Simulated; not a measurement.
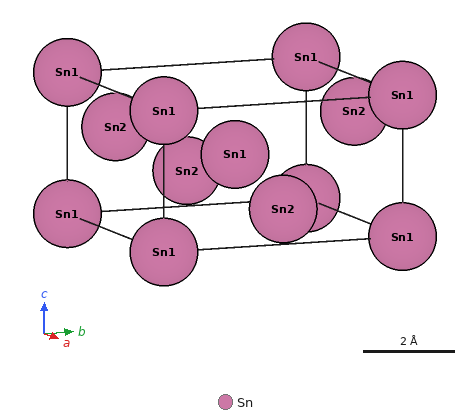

The structure as given in the input (spheres-only view of the cell 2 times as large as that of the calculation, set on its symmetry axes, seen slightly off an axis; atoms are numbered from 1 in the order of the input).

**Sn: field-gradient calculation**

System: Sn (I4₁/amd, 2 atoms in the cell).
Method: DFT, PBE, PAW with the program's default frozen-core files, scalar-relativistic, no spin polarisation.

The structure derives from an entry of the Crystallography Open Database. It belongs to a series of runs on one base structure; here: equal xx and yy strain of -2 %, PAW files. Figures and captions count atoms from 1; the log counts them from 0 in places.

The input
```yaml
crystal:
  lattice:
    - [-2.857533, 2.857533, 1.59065]
    - [2.857533, -2.857533, 1.59065]
    - [2.857533, 2.857533, -1.59065]
  atoms:
    - { symbol: Sn, position: [0.0, 0.0, 0.0] }
    - { symbol: Sn, position: [0.75, 0.25, 0.5] }
kpoints:
  mp_grid: { grid: [15, 15, 15] }
scf:
  occupations: { method: fermi_dirac, width: 0.05 }
hamiltonian:
  xc: pbe
  pseudopotentials: { kind: paw }
output:
  forces: true
  stress: true
  eigenvalues: true
  efg: { contact_densities: true }
  write_density: true
  write_potential: true
  elf: true
  volumetric_format: npy
```

Launch command:
```bash
dft run input.yaml --threads 1 --pin off --max-ram 3072MiB --backend cpu --events-out ev --progress --plain --runs-dir out
```

Log
```
Sn: output.efg is read without spin–orbit coupling, which moves field gradients at and beside such atoms by some per cent and up to a factor of two; PAW files take it under magnetization.noncollinear and magnetization.spin_orbit
Engine: dft, aarch64-unknown-linux-gnu
Pseudopotentials: kind: paw
Pseudopotential: Sn, paw, valence charge 14, recommended cutoff 420 eV (normal), Sn.paw
Functional definition: PBE
  parameter kappa = 0.804
  parameter beta = 0.06672455060314922
  exchange = pbe_x(kappa = kappa, mu = beta*pi^2/3)
  correlation = pbe_c(beta = beta)
Crystal: 2 atoms, lattice volume = 51.954 Å³
Basis set: ecut = 420 eV, 1013 PW (Γ), exchange–correlation on 60×60×60 points (8 copies of the dense FFT grid, shifted against one another)
Bands: 18, of which v1, the nominal top of the filled ones, is band 14 counted from 1 (13 counted from 0)
Symmetry: 16 space group operations
Space group: I41/amd (ITA 141), of the structure as read, at distance tolerance 3.7e-5 Å
k-points: 288 of 3375
Non-local potential: Sn, projectors of the file, l = 0: 2, l = 1: 2, l = 2: 2, l = 3: 2
PAW form: soft (Blöchl's): semilocal exchange-correlation on the pseudo side does not see the compensation charge
PAW one-centre angular grid: Sn, 590 points (default); XC on 64 Gauss nodes
Initial density: superposition of atomic densities (neutral atoms: chi_scale 0, normalization atom), corrected by the library's trained network
Initial wavefunctions: pseudopotential atomic-orbital guess
Functional: x = pbe(κ = 0.804, μ = 0.2195149727645171), c = pbe(β = 0.06672455060314922)
SCF iter   1: F=—  HF=-12048.264489 eV  |F-HF|=—  |Δ(HF+E_count)|=         —  Δρ=1.06e-3  dr2=3.16e-4  ethr=1.77e-3  ⟨swp⟩=6.0  Hψ=26510  notcnv=0
preconditioner: auto → Kerker (q_TF=auto, 2.461 Å⁻¹)  [metal: Δε(μ)=0.032 eV  Ē_g=20.452 eV  σ=0.050 eV  W_gap=0.16  n_scr=16 (ndim 8)  ℏωp=27.3 eV  f_vac=0.000  D(μ)=0.87/eV (n_scr^D=4)]
SCF iter   2: F=—  HF=-12048.263421 eV  |F-HF|=—  |Δ(HF+E_count)|=   1.07e-3  Δρ=6.86e-4  dr2=1.75e-4  ethr=1.13e-6  ⟨swp⟩=2.0  Hψ=11532  notcnv=0
SCF iter   3: F=—  HF=-12048.263425 eV  |F-HF|=—  |Δ(HF+E_count)|=   3.95e-6  Δρ=3.70e-4  dr2=5.10e-5  ethr=6.24e-7  ⟨swp⟩=2.6  Hψ=9280  notcnv=0
SCF iter   4: F=—  HF=-12048.263458 eV  |F-HF|=—  |Δ(HF+E_count)|=   3.32e-5  Δρ=1.54e-4  dr2=6.96e-6  ethr=1.82e-7  ⟨swp⟩=2.0  Hψ=9220  notcnv=0
SCF iter   5: F=—  HF=-12048.263453 eV  |F-HF|=—  |Δ(HF+E_count)|=   5.46e-6  Δρ=5.61e-5  dr2=9.27e-7  ethr=2.49e-8  ⟨swp⟩=2.0  Hψ=8068  notcnv=0
SCF iter   6: F=-12048.263452 eV  HF=-12048.263452 eV  |F-HF|=5.50e-9  |Δ(HF+E_count)|=   6.12e-7  Δρ=4.98e-6  dr2=7.25e-9  ethr=3.57e-10  ⟨swp⟩=7.1  Hψ=33891  notcnv=0
SCF 1 converged in 6 iterations: F = -12048.263452 eV  dr2 = 7.25e-9
  greatest PAW one-centre occupation: 0.991 electrons in one spin orbital (limit 2), on the Sn atom at site 1 (counted from 0), in its partial waves of l = 2
SCF converged after 6 iterations
Free energy (F): -12048.263452 eV
Harris-Foulkes:  -12048.263452 eV  (|F-HF|=5.50e-9)
Internal energy: -12048.256197 eV  (E = F + TS)
E sigma→0 (E₀):  -12048.259825 eV
Entropy (-TS):   -0.007255 eV (-3.627 meV/atom)
Fermi energy:    11.413987 eV
--- Per-component energies (eV) ---
  E_band       = -146.882114
  E_kinetic    = 374.936267
  E_local      = -1639.455190  (includes V_loc(G=0)·N_el)
  E_nonlocal   = -64.524372
  E_hartree    = 1043.162676
  E_xc         = -765.894213
  E_vxc        = -193.194433  (∫ρ·V_xc dr)
  E_paw        = -8272.909342  (= ΣΔE_a)
  E_vpaw       = -710.966741  (= ΣTr[D̂ρ^β])
  E_aug_tail   = -0.000001  (compensation charges beyond the density's cutoff)
  E_ewald      = -2723.572021
  E_smearing   = -0.007255  (= −TS)
  E_closure    = -0.000000  (closes the sum)
  Σ components = -12048.263452   (vs F -12048.263452, Δ=0.00e0)
--- Forces (eV/Å), atoms counted from 1 ---
  atom   1  Sn     0.00000000     0.00000000     0.00000000
  atom   2  Sn     0.00000000     0.00000000     0.00000000
  max |Σ_I F_I| component: 1.39e-17 eV/Å
--- Stress (GPa, compression-positive) ---
        6.170443      -0.000000       0.000000
       -0.000000       6.170443      -0.000000
        0.000000       0.000000       3.758124
  P = ⅓ Tr σ = 5.3663 GPa (53.663 kbar)
--- PAW observables at the nuclei: V_zz in 10²¹ V/m², potentials from the cell's mean, atoms counted from 1 ---
  atom   1  Sn V_zz =    +5.484875   η = 0.0000   by run symmetry: allowed
            electrostatic potential = -8175.364138 V   contact ρ = 1236403.532062 e/Å³
  atom   2  Sn V_zz =    +5.484875   η = 0.0000   by run symmetry: allowed
            electrostatic potential = -8175.364138 V   contact ρ = 1236403.532062 e/Å³
--- Band table (eV; the first three rows and the last of 288) ---
  k-point 0: bands = ["-10.3262", "-10.1995", "-10.1826", "-10.1384", "-9.9944", "-9.9944", "-9.9800", "-9.9800", "-9.8695", "-9.7442", "-0.0508", "8.1466", "9.4029", "9.4029", "14.4001", "18.0512", "18.0512", "18.2376"]
  k-point 1: bands = ["-10.3220", "-10.2007", "-10.1788", "-10.1418", "-9.9965", "-9.9912", "-9.9784", "-9.9782", "-9.8721", "-9.7486", "-0.0086", "7.6487", "9.4535", "9.8129", "14.6014", "17.5179", "17.8086", "18.2604"]
  k-point 2: bands = ["-10.3097", "-10.2039", "-10.1680", "-10.1509", "-10.0032", "-9.9829", "-9.9743", "-9.9729", "-9.8799", "-9.7613", "0.1184", "6.7807", "9.6046", "10.4300", "15.1926", "16.7030", "17.2120", "18.0797"]
  k-point 287: bands = ["-10.2218", "-10.2214", "-10.0277", "-10.0114", "-10.0038", "-9.9999", "-9.9895", "-9.9772", "-9.9734", "-9.9706", "3.7014", "3.8708", "6.3900", "6.5615", "16.2139", "16.2162", "21.2825", "21.4791"]
```

File rho_z.tsv
```
# z_ang	rho[e/angstrom^3]
# format = dft-planar-average/11
# lattice	-2.857533000	2.857533000	1.590650000
# lattice	2.857533000	-2.857533000	1.590650000
# lattice	2.857533000	2.857533000	-1.590650000
# sites	2
# site	50	0.000000000	0.000000000	0.000000000
# site	50	0.000000000	2.857533000	0.795325000
0.000000	1.036021e0
0.144765	9.670452e-1
0.289530	7.937013e-1
0.434294	5.897568e-1
0.579059	4.179341e-1
0.723824	3.029750e-1
0.868589	2.396144e-1
1.013353	2.130173e-1
1.158118	2.130173e-1
1.302883	2.396144e-1
1.447648	3.029750e-1
1.592413	4.179341e-1
1.737177	5.897568e-1
1.881942	7.937013e-1
2.026707	9.670452e-1
2.171472	1.036021e0
2.316236	9.670452e-1
2.461001	7.937013e-1
2.605766	5.897568e-1
2.750531	4.179341e-1
2.895296	3.029750e-1
3.040060	2.396144e-1
3.184825	2.130173e-1
3.329590	2.130173e-1
3.474355	2.396144e-1
3.619119	3.029750e-1
3.763884	4.179341e-1
3.908649	5.897568e-1
4.053414	7.937013e-1
4.198179	9.670452e-1
```

File v_z.tsv
```
# z_ang	v_es[eV]	v_tot[eV]
# format = dft-planar-average/11
# xc	pbe
# density_cutoff_ev	1680
# datasets	Sn=:simpson_from_first_knot:soft
# lattice	-2.857533000	2.857533000	1.590650000
# lattice	2.857533000	-2.857533000	1.590650000
# lattice	2.857533000	2.857533000	-1.590650000
# sites	2
# site	50	0.000000000	0.000000000	0.000000000
# site	50	0.000000000	2.857533000	0.795325000
0.000000	1.024438e1	-1.954375e0
0.144765	9.969588e0	-2.077947e0
0.289530	9.278471e0	-2.353532e0
0.434294	8.504231e0	-2.544179e0
0.579059	8.022554e0	-2.401484e0
0.723824	8.061555e0	-1.819612e0
0.868589	8.560977e0	-9.542905e-1
1.013353	9.091149e0	-2.648075e-1
1.158118	9.091149e0	-2.648075e-1
1.302883	8.560977e0	-9.542905e-1
1.447648	8.061555e0	-1.819612e0
1.592413	8.022554e0	-2.401484e0
1.737177	8.504231e0	-2.544179e0
1.881942	9.278471e0	-2.353532e0
2.026707	9.969588e0	-2.077947e0
2.171472	1.024438e1	-1.954375e0
2.316236	9.969588e0	-2.077947e0
2.461001	9.278471e0	-2.353532e0
2.605766	8.504231e0	-2.544179e0
2.750531	8.022554e0	-2.401484e0
2.895296	8.061555e0	-1.819612e0
3.040060	8.560977e0	-9.542905e-1
3.184825	9.091149e0	-2.648075e-1
3.329590	9.091149e0	-2.648075e-1
3.474355	8.560977e0	-9.542905e-1
3.619119	8.061555e0	-1.819612e0
3.763884	8.022554e0	-2.401484e0
3.908649	8.504231e0	-2.544179e0
4.053414	9.278471e0	-2.353532e0
4.198179	9.969588e0	-2.077947e0
```

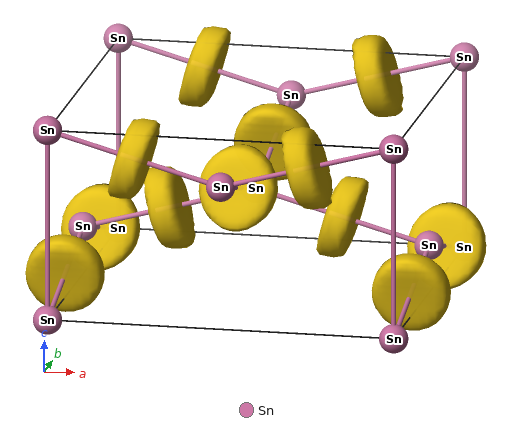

Isosurface of the electron localisation function at 0.45 (yellow), seen slightly off an axis. Only the valence region is drawn (cores and ρ < 0.01 e/Å³ removed). Sticks mark near contacts. The outline is the cell set on symmetry axes. Values along the shortest contacts: Sn–Sn (2.97 Å): the ELF is about 0.55 at the midpoint (nearly free electrons, as in a simple metal). The fields are those of the smooth PAW valence density.

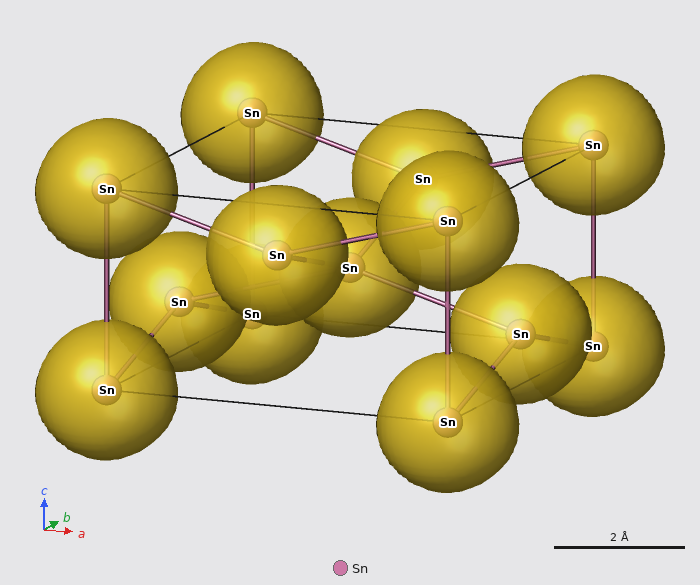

Isosurface of the valence electron density at 0.4 e/Å³ (yellow), seen slightly off an axis. Sticks mark near contacts. The outline is the cell set on symmetry axes. At this value the density breaks into separate islands; it holds about 75 % of the electrons treated as valence (semicore included). It is pinched off along the Sn–Sn (2.97 Å) and Sn–Sn (3.18 Å) contacts. On the grid the lowest density along these lines, outside the cores, is 0.27 e/Å³ (Sn–Sn, 2.97 Å) and 0.19 e/Å³ (Sn–Sn, 3.18 Å).

Key numbers

| quantity | value |
| --- | --- |
| outcome | converged |
| space group (tolerance 0.01 Å) | I4₁/amd (141) |
| electrons treated | 28 |
| free energy | −12048.2635 eV |
| Fermi energy | 11.414 eV |
| pressure | 5.37 GPa |
| field gradient V_zz (10²¹ V/m²) | Sn 5.48, Sn 5.48 |
| largest force (length of the vector) | under 0.001 eV/Å |
| hardware | 1 thread of Arm Neoverse V1, 112 GiB of memory available, shared host |
| wall time | 22 s |
| peak memory | 0.49 GiB |

The program warns: the field gradients leave out spin–orbit coupling. The cell is under a pressure of 5.4 GPa at this level, so it is not at its equilibrium volume.
